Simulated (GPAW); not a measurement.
# Mg2C3: what the settings do to the optical spectrum

Aim: to see which settings the spectrum of Mg2C3 depends on, and what each costs.

Main program and level: GPAW 26.7.0; DFT, RPBE, plane-wave PAW (GPAW data sets), scalar-relativistic, RPA, optical limit.

## 1. The starting structure

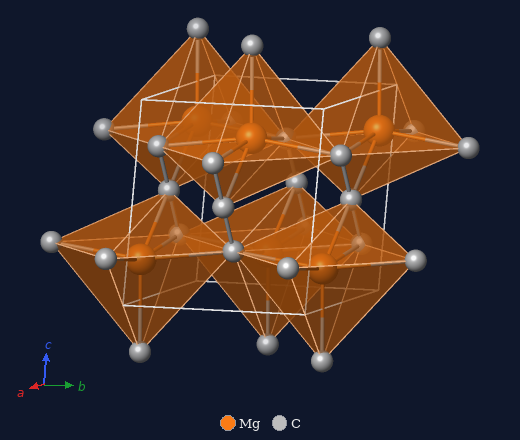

Start, viewed slightly off an axis; magnesium orange, carbon light grey. This picture shows the conventional cell, with its axes. Some periodic images of atoms are drawn too.

Coordinates:

```
Mg C
1.0
     2.41550   -2.35000    0.00000
     2.41550    2.35000    0.00000
    -1.22707    0.00000    4.83328
Mg C
2 3
Direct
  0.19130 0.19130 0.79890
  0.80870 0.80870 0.20110
  0.50000 0.50000 0.50000
  0.70110 0.70110 0.73850
  0.29890 0.29890 0.26150
```

## 2. Bands for the response

At the fixed density, many empty bands are solved on the mesh of the response, since the spectrum sums over them.

This step: DFT, RPBE, plane-wave PAW (GPAW data sets), scalar-relativistic, bands at fixed density (GPAW 26.7.0).

Input file nscf.py:

```python
from ase.dft.bandgap import bandgap
from gpaw import GPAW, FermiDirac

calc = GPAW('gs.gpw').fixed_density(kpts={'size': (8, 8, 6), 'gamma': True}, nbands=41, convergence={'bands': 35},
                                    occupations=FermiDirac(0.001), txt='nscf.txt')
print('gap (eV)', bandgap(calc, output=None)[0])
print('direct gap (eV)', bandgap(calc, direct=True, output=None)[0])
calc.write('full.gpw', mode='all')
```

On the command line:

```console
$ OMP_NUM_THREADS=1 python nscf.py
```

Numbers of over 12 decimals in the logs are rounded to 6 here.

What it wrote:

```text
Diagonalizing LCAO Hamiltonian
Converting LCAO to pw mode
convergence criteria:
- Maximum integral of absolute [eigenst]ate change: 4e-08 eV^2 / valence electron
maximum number of iterations: 150

SCF iterations
|iter     |      energy | eigst |  dens |
|iter:   1||             | +2.86 |       |
|iter:   2||             | +2.17 |       |
|iter:   3||             | +1.66 |       |
[...]
|iter:  21||             | -6.59 |       |
|iter:  22||             | -6.99 |       |
|iter:  23||             | -7.41c|       |
SCF steps: 23
  __  _  _
 | _ |_)|_||  |
 |__||  | ||/\| - 26.7.0

Versions:
  Python: 3.12.14
  ASE:    3.29.0
  Numpy:  2.5.5
  Scipy:  1.18.1
  Libxc:  7.0.0

Input parameters:
  mode=PW(ecut=500.0),
  convergence={'bands': 35},
  gpts=array([18, 18, 27]),
  kpts=MonkhorstPack(size=(8, 8, 6), gamma=True),
  maxiter=150,
  nbands=41,
  occupations=Occupations(name='fermi-dirac', width=0.001, fixmagmom=False),
  parallel={},
  xc=XC(name='RPBE')

--- standard output ---
gap (eV) 1.756481
direct gap (eV) 2.448635
```

It took 3.3 min on 1 thread of Arm Neoverse V2, shared host; peak memory 0.3 GiB.

Numbers from this step:

```
gap on the k-mesh      : 1.756 eV
direct gap on the mesh : 2.449 eV
```

## 3. Dielectric function, RPA

Transitions between filled and empty bands, summed over the zone, give the optical response, so mesh, band count and broadening shape it.

The induced potential is part of this response.

This step: DFT, RPBE, plane-wave PAW (GPAW data sets), scalar-relativistic, RPA, optical limit (GPAW 26.7.0).

Input file df.py:

```python
from gpaw.response.df import DielectricFunction

df = DielectricFunction('full.gpw', frequencies={'type': 'nonlinear', 'domega0': 0.03, 'omega2': 8},
                        ecut=50,
                        eta=0.2,
                        nbands=35,
                        txt='df.txt')
for direction in ['x', 'y', 'z']:
    df.get_dielectric_function(xc='RPA', direction=direction, filename=f'df_{direction}.csv')
```

On the command line:

```console
$ OMP_NUM_THREADS=1 python df.py
```

What it wrote:

```text
Using integrator: PointIntegrator
NonLinearFrequencyDescriptor(from 0.000 to 99.342 eV, 540 points)
Nonperiodic BCs:  [False False False]
Using integrator: PointIntegrator
NonLinearFrequencyDescriptor(from 0.000 to 99.342 eV, 540 points)
Nonperiodic BCs:  [False False False]

Calculating chi0 body with:
    Ground state adapter containing:
    Number of spins: 1
    Number of kpoints: 384
    Number of irreducible kpoints: 114
    Number of completely occupied states: 16
    Number of partially occupied states: 16

    Linear response parametrization:
    q_c: [0.0, 0.0, 0.0]
[...]
Calculating chi0 optical extensions with:
    Ground state adapter containing:
    Number of spins: 1
    Number of kpoints: 384
    Number of irreducible kpoints: 114
    Number of completely occupied states: 16
    Number of partially occupied states: 16

    Linear response parametrization:
    Number of frequency points: 540
    Planewave cutoff: 50.0
    Number of bands: 35
    Number of planewaves: 39
    Broadening (eta): 0.2
Integrating chi0 head and wings.

Symmetries of q_c:
    Direct symmetries (Uq -> q): 4
    Indirect symmetries (TUq -> q): 0
In total 4 allowed symmetries.

114 groups of equivalent kpoints. 70.3125% reduction.

Integral kind: spectral function wings
```

It took 16 s on 1 thread; peak memory 0.25 GiB.

This step gave:

* electronic dielectric constant ε∞, mean over x, y and z (by symmetry where fewer were run): 6.743

Sum at mesh points, not converged in k; values under the direct gap are tails of Lorentzian lines. Table of Im ε by photon energy; read off at these points:

| photon energy (eV) | E ∥ x | E ∥ y | E ∥ z |
| --- | --- | --- | --- |
| 0.0 | 0 | 0 | 0 |
| 1.0 | 0.105 | 0.0680 | 0.210 |
| 2.0 | 0.378 | 0.228 | 0.829 |
| 3.0 | 3.45 | 1.98 | 8.07 |
| 3.6 | 6.03 | 4.95 | 16.0 |
| 4.0 | 6.77 | 4.87 | 13.8 |
| 4.4 | 8.23 | 4.73 | 11.1 |
| 5.0 | 7.06 | 3.23 | 7.48 |
| 6.0 | 3.92 | 2.06 | 6.04 |
| 7.0 | 3.56 | 3.64 | 5.32 |
| 7.7 | 3.83 | 4.75 | 3.97 |
| 8.0 | 4.31 | 4.57 | 3.50 |
| 9.0 | 4.58 | 3.97 | 2.32 |
| 9.3 | 4.62 | 3.82 | 2.21 |
| 10.0 | 4.30 | 3.69 | 3.07 |
| 11.0 | 2.64 | 3.66 | 2.72 |
| 12.0 | 1.84 | 3.14 | 1.85 |
| 13.0 | 1.49 | 2.54 | 1.56 |
| 14.0 | 1.29 | 1.52 | 1.27 |

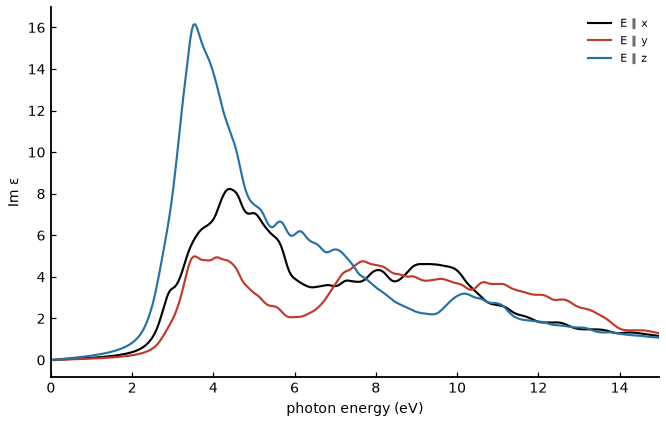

Im ε against photon energy.

## 4. Coarser mesh, 6×6×4

A change of the response mesh tests the sum over the zone.

This step: DFT, RPBE, plane-wave PAW (GPAW data sets), scalar-relativistic, bands at fixed density (GPAW 26.7.0).

nscf.py: that of step 2 with these lines changed.

```diff
@@ -3,3 +3,3 @@
 
-calc = GPAW('gs.gpw').fixed_density(kpts={'size': (8, 8, 6), 'gamma': True}, nbands=41, convergence={'bands': 35},
+calc = GPAW('gs.gpw').fixed_density(kpts={'size': (6, 6, 4), 'gamma': True}, nbands=41, convergence={'bands': 35},
                                     occupations=FermiDirac(0.001), txt='nscf.txt')
```

On the command line:

```console
$ OMP_NUM_THREADS=1 python nscf.py
```

What it wrote:

```text
Diagonalizing LCAO Hamiltonian
Converting LCAO to pw mode
convergence criteria:
- Maximum integral of absolute [eigenst]ate change: 4e-08 eV^2 / valence electron
maximum number of iterations: 150

SCF iterations
|iter     |      energy | eigst |  dens |
|iter:   1||             | +2.85 |       |
|iter:   2||             | +2.17 |       |
|iter:   3||             | +1.65 |       |
[...]
|iter:  22||             | -6.67 |       |
|iter:  23||             | -7.08 |       |
|iter:  24||             | -7.56c|       |
SCF steps: 24
  __  _  _
 | _ |_)|_||  |
 |__||  | ||/\| - 26.7.0

Versions:
  Python: 3.12.14
  ASE:    3.29.0
  Numpy:  2.5.5
  Scipy:  1.18.1
  Libxc:  7.0.0

Input parameters:
  mode=PW(ecut=500.0),
  convergence={'bands': 35},
  gpts=array([18, 18, 27]),
  kpts=MonkhorstPack(size=(6, 6, 4), gamma=True),
  maxiter=150,
  nbands=41,
  occupations=Occupations(name='fermi-dirac', width=0.001, fixmagmom=False),
  parallel={},
  xc=XC(name='RPBE')

--- standard output ---
gap (eV) 1.756481
direct gap (eV) 2.448635
```

The job ended after 93 s (1 thread; peak memory 0.21 GiB).

Against step 2 (now k-mesh 6×6×4), the gap on the k-mesh stays at 1.76 eV.

## 5. Dielectric function on the coarser mesh, 6×6×4

This step: DFT, RPBE, plane-wave PAW (GPAW data sets), scalar-relativistic, RPA, optical limit (GPAW 26.7.0).

df.py: that of step 3 with these lines changed.

```diff
@@ -7,3 +7,3 @@
                         txt='df.txt')
-for direction in ['x', 'y', 'z']:
+for direction in ['x']:
     df.get_dielectric_function(xc='RPA', direction=direction, filename=f'df_{direction}.csv')
```

On the command line:

```console
$ OMP_NUM_THREADS=1 python df.py
```

What it wrote:

```text
Using integrator: PointIntegrator
NonLinearFrequencyDescriptor(from 0.000 to 99.342 eV, 540 points)
Nonperiodic BCs:  [False False False]
Using integrator: PointIntegrator
NonLinearFrequencyDescriptor(from 0.000 to 99.342 eV, 540 points)
Nonperiodic BCs:  [False False False]

Calculating chi0 body with:
    Ground state adapter containing:
    Number of spins: 1
    Number of kpoints: 144
    Number of irreducible kpoints: 47
    Number of completely occupied states: 16
    Number of partially occupied states: 16

    Linear response parametrization:
    q_c: [0.0, 0.0, 0.0]
[...]
Calculating chi0 optical extensions with:
    Ground state adapter containing:
    Number of spins: 1
    Number of kpoints: 144
    Number of irreducible kpoints: 47
    Number of completely occupied states: 16
    Number of partially occupied states: 16

    Linear response parametrization:
    Number of frequency points: 540
    Planewave cutoff: 50.0
    Number of bands: 35
    Number of planewaves: 39
    Broadening (eta): 0.2
Integrating chi0 head and wings.

Symmetries of q_c:
    Direct symmetries (Uq -> q): 4
    Indirect symmetries (TUq -> q): 0
In total 4 allowed symmetries.

47 groups of equivalent kpoints. 67.361111% reduction.

Integral kind: spectral function wings
```

The job ended after 8.3 s (1 thread; peak memory 0.24 GiB).

Numbers from this step:

- electronic dielectric constant ε∞ along x: 6.109

The sum runs over mesh points 0.32 Å⁻¹ apart with no interpolation, so peaks are partly noise of the mesh, and static values can be far off.

The runs together. The Im ε by photon energy; read off at these points:

| photon energy (eV) | base run | dielectric function on the coarser mesh, 6×6×4 |
| --- | --- | --- |
| 0.0 | 0 | 0 |
| 1.0 | 0.105 | 0.0974 |
| 2.0 | 0.378 | 0.361 |
| 3.0 | 3.45 | 2.41 |
| 4.0 | 6.77 | 7.11 |
| 4.4 | 8.23 | 6.49 |
| 5.0 | 7.06 | 8.70 |
| 6.0 | 3.92 | 3.62 |
| 7.0 | 3.56 | 3.99 |
| 8.0 | 4.31 | 4.20 |
| 9.0 | 4.58 | 4.12 |
| 9.3 | 4.62 | 4.18 |
| 10.0 | 4.30 | 4.16 |
| 11.0 | 2.64 | 2.43 |
| 12.0 | 1.84 | 2.02 |
| 13.0 | 1.49 | 1.52 |
| 14.0 | 1.29 | 1.48 |

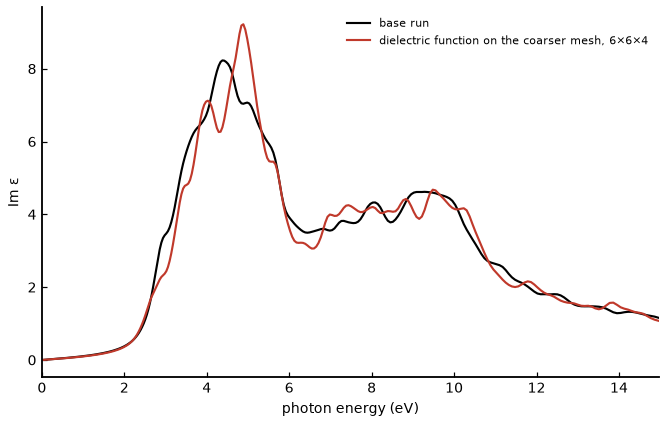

Im ε against photon energy.

ε∞ along x goes from 6.28 to 6.11, in 47 % of the base run's time with the bands' step included (this step alone took 8.3 s, against 16 s). The two runs hold different numbers of directions, so their times don't compare closely.

## 6. Results

| Item | Value |
| --- | --- |
| electronic dielectric constant ε∞, mean over x, y and z (by symmetry where fewer were run) (RPA) | 6.74 |

**Reading.** ε∞ moves in “dielectric function on the coarser mesh, 6×6×4, E ∥ x” (-3 %). On the mesh the gap is 1.76 eV and the least direct gap 2.45 eV, so on this mesh the band edges lie at different points. Excitons and phonon-assisted transitions are missing; RPBE gaps are as a rule too small, which pulls the onset down and ε∞ up. In the base run the sum runs over mesh points 0.24 Å⁻¹ apart with no interpolation, so peaks are partly noise of the mesh and static values carry its error.

[Machine, clock and banner lines and Python warnings are left out of the logs.]

[Logs are printed without paths, hosts, clocks, repeated set-up lines and the standing remarks that a program may print on its own settings, such as how far it seeks lower states.]

[Hosts, paths, dates, database ids (printed as entryN), source tags and the programs' standing remarks are cut or masked in the printed files.]
